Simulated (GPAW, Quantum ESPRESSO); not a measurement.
# The Si K absorption edge of OsSi beside the emission into the same level

OsSi (space group Pm3̄m, No. 221), a = 2.938 Å. The absorbing Si atom has eight Os at 2.54 Å and six Si at 2.94 Å as nearest neighbours. The Si K edge was computed with LDA in GPAW, from dipole transitions into the empty bands. The core level stays filled, so the final states are those of the ground state. The lines are broadened by a Gaussian of 0.9 eV full width that widens to 3.5 eV at 25 eV.

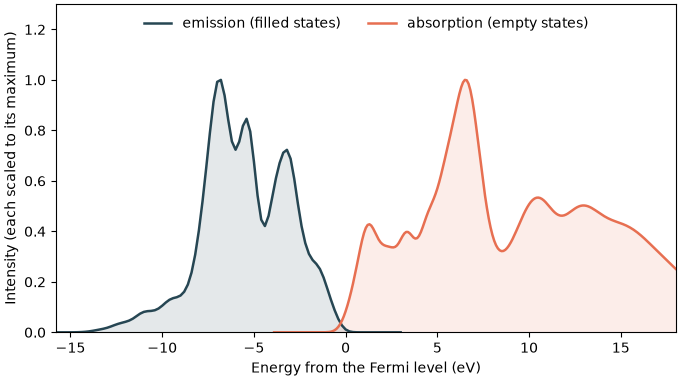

The emission is strongest 6.9 eV below the Fermi level, the absorption 6.5 eV above it. There is no gap on the mesh used, so the filled and empty parts meet. Both parts show the p character at the Si atom: emission that of the filled bands, absorption that of the empty ones. Such bands belong to the neighbours as well. The missing core hole would change the absorption, in the first few eV most of all. The structure is taken as given: this run doesn't tell whether it is the form that the compound takes at room conditions.

What the underlying runs cost (LDA, SiOs, 2 atoms), all on 4 MPI ranks of Arm Neoverse V2, shared host:

| program | run | k-mesh | cutoff | spectrum's k-mesh | empty bands | wall time |
| --- | --- | --- | --- | --- | --- | --- |
| Quantum ESPRESSO's pw.x | SCF | 9×9×9 | 54 Ry | – | – | 2.3 s |
| GPAW | core-level spectrum | 12×12×12 | 500 eV | 10×10×10 | 23 | – |

[This study's Quantum ESPRESSO runs used version 7.5.]
